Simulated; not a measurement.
# The crystal structure of Ba₂ZrO₄

Ba₂ZrO₄ in the tetragonal space group I4/mmm; a = 4.172 Å and c = 13.325 Å. The picture shows the structure after relaxing cell and atoms with PBEsol.

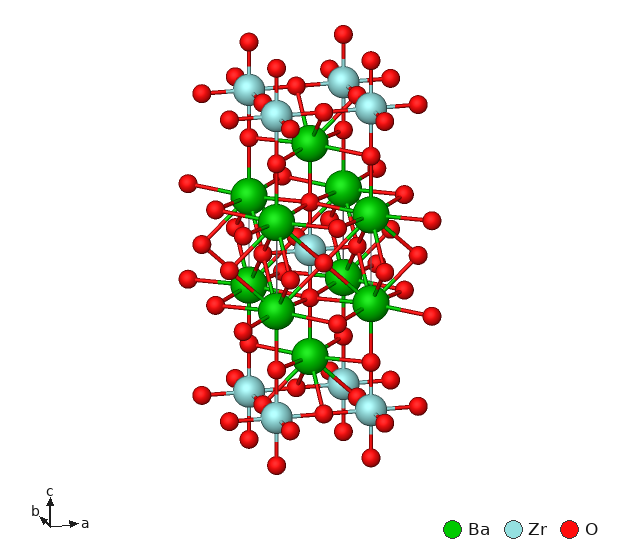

Atoms beyond the cell are drawn where they complete the neighbours of those inside.

Around each Ba lie nine O, one at 2.59 Å and eight at 2.86–2.95 Å. Each Zr has six O neighbours, 2.09–2.11 Å away, at the corners of an octahedron. The ZrO₆ octahedra share corners with one another. Taken together, the bonds run through the whole crystal in three dimensions.

With 2 formula units in a cell of 231.9 Å³ the density is 6.16 g/cm³. The run says nothing on whether this crystal structure is the stable one.

The run (cell relaxation, PBEsol, Ba2ZrO4, 7 atoms, k-mesh 9×9×9, cutoff 420 eV) took 3 min on 1 thread of Intel Xeon 6975P-C (Granite Rapids), shared host.
